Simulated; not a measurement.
## Single-point calculation, with input and output: CHSSi (charge −1)

System: CHSSi, charge −1.
Method: RKS PBE-D4/def2-TZVPPD.

The geometry comes from this level: PBE0-D4/def2-TZVPD.

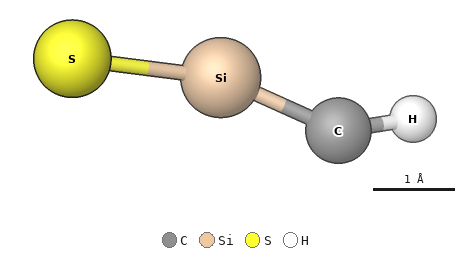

*The input geometry (ball-and-stick view, seen at a tilt).*

Bond lengths as drawn: C–H 1.08 Å, C–Si 1.63 Å and S–Si 2.00 Å.

## Results in brief

- outcome: converged
- total energy: −19756.7984 eV
- mean-field energy: −19756.6878 eV
- dispersion energy: −0.1106 eV
- SCF solution under orbital rotations: stable
- hardware: 2 threads of Arm Neoverse V1, 23 GiB of memory available, shared host
- wall time: 1.4 s (CPU time 2.7 s)
- peak memory: 0.16 GiB

## The input
```yaml
crystal:
  periodic: [false, false, false]
  atoms:
    - {symbol: C, position_ang: [0.552861, 0.913060, 0.082645]}
    - {symbol: Si, position_ang: [-0.303533, -0.473484, -0.040594]}
    - {symbol: S, position_ang: [-0.711427, -2.410008, -0.318571]}
    - {symbol: H, position_ang: [0.462099, 1.970432, 0.276520]}
basis:
  gaussian: {orbitals: "def2-TZVPPD.json"}
total_charge: -1
hamiltonian: {xc: pbe, dispersion: d4}
```

Launch command:
```bash
dft run in.yaml --threads 2 --pin off --events-out ev --progress --plain --max-ram 4352MiB
```

## The program's output
```
Functional definition: PBE
  name "PBE"
  cite "Perdew, Burke & Ernzerhof, Phys. Rev. Lett. 77, 3865 (1996) doi:10.1103/PhysRevLett.77.3865"
  parent pbe
  parameter kappa = 0.804
  parameter beta = 0.06672455060314922
  exchange = pbe_x(kappa = kappa, mu = beta*pi^2/3)
  correlation = pbe_c(beta = beta)
856 factors; their error is unknown
mean field evaluation 1: about -19745.2796 eV, gradient 6.4e1 eV
mean field evaluation 2: about -19654.7860 eV, gradient 1.4e2 eV
mean field evaluation 4: about -19754.6461 eV, gradient 2.7e1 eV
mean field evaluation 8: about -19756.7110 eV, gradient 2.6e-1 eV
mean field evaluation 16: about -19756.6878 eV, gradient 3.3e-4 eV
mean field -19756.68777474 eV, -726.0448841577 hartree, gradient 2.9e-5 eV, S^2 0.000000; 0 other end points of the search recorded, 0 dependent functions left out
reference -19756.68781871 eV, -726.0448857738 hartree; 19, 19 occupied and 134, 134 virtual orbitals, 856 factors
Total energy: -19756.79842693 eV, -726.0489505508 hartree
```
